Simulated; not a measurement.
# Monte Carlo for the magnet Ni[N(CN)₂]₂

Ni[N(CN)₂]₂, orthorhombic, space group Pnnm (No. 58), with a = 6.049 Å, b = 7.060 Å and c = 7.270 Å. Exchange couplings were computed with PBEsol+U (a plane-wave cutoff of 420 eV and 4 × 4 × 4 k-points), with U = 6 eV on Ni d, in the ferromagnetic state. A classical Heisenberg model with these couplings (pairs out to 7.3 Å, 576 spins in a periodic cell) was then sampled by Monte Carlo. The order parameter is 1 when all spins follow the pattern of the state that the couplings come from.

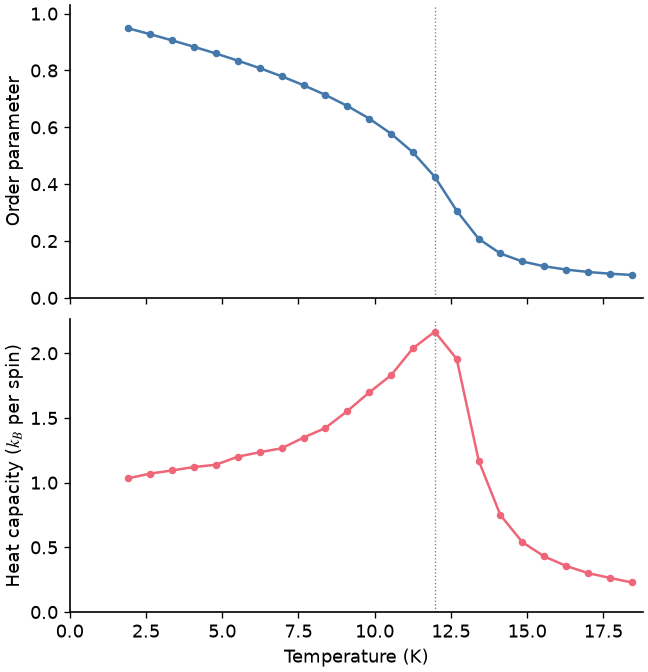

## Questions

1. At what temperature does the order melt in this model?
2. Mean-field theory with the same couplings gives 16 K. How far is that from the simulation, and why?

## Answers

1. The heat capacity is highest at 12 K, and the order parameter falls through one half at 11 K.
2. It lies 34 % above the peak. Mean-field theory leaves out fluctuations; the small cell also moves the peak down by a few per cent.

This is the order of the calculation; it isn't set against experiment here. The cell is a computed one from the Materials Project, not a measured one.

Cost of the run (SCF, exchange couplings and bands, from a saved state, PBEsol+U, spin-polarised, NiC4N6, 22 atoms, k-mesh 4×4×4, cutoff 420 eV): 4.8 min of wall time on 16 threads of Arm Neoverse V2, shared host. The earlier runs whose files it reads are not counted.
